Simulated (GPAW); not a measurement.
# Which band structure is which?

Li₂O, Li₂S and Li₂Se in one structure type (Fm3̄m), each computed with PBE in GPAW. They differ in one element alone, O, S and Se, which stand in one column of the periodic table. Each panel has its zero at its own valence-band top.

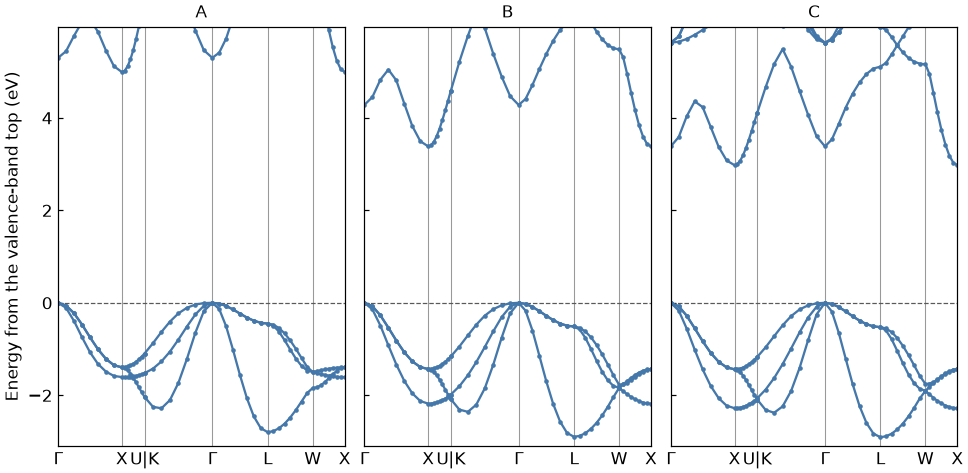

**Which panel shows which compound? The gap falls down the column in these runs.**

A is Li₂O, B is Li₂S and C is Li₂Se.

| compound | a (Å) | gap on the path (eV) | kind | valence top | conduction bottom |
| --- | --- | --- | --- | --- | --- |
| Li₂O | 4.61 | 4.99 | indirect | Γ | X |
| Li₂S | 5.69 | 3.38 | indirect | Γ | X |
| Li₂Se | 6.00 | 2.97 | indirect | Γ | X |

All three gaps are indirect on this path. Spin–orbit coupling is left out, which matters most for the heaviest of them.

Wall times in the study that this comes from, which may hold more runs than are used here (GPAW, PBE, 3 atoms, cutoff 600 eV), on shared hosts:

| run | formula | k-mesh | hardware | wall time |
| --- | --- | --- | --- | --- |
| SCF | Li2O | 8×8×8 | 4 MPI ranks of Arm Neoverse V1 | 4.3 s |
| bands | Li2O | – | 4 MPI ranks of Arm Neoverse V1 | 4 s |
| SCF | Li2S | 8×8×8 | 4 MPI ranks of Arm Neoverse V1 | 5.8 s |
| bands | Li2S | – | 4 MPI ranks of Arm Neoverse V1 | 7 s |
| SCF | Li2Se | 8×8×8 | 4 MPI ranks of AMD EPYC 7R43 (Zen 3) | 9.2 s |
| bands | Li2Se | – | 4 MPI ranks of AMD EPYC 7R43 (Zen 3) | 8.9 s |

Each time is that of one step. Some steps read the files of earlier runs, which need not all be listed here.
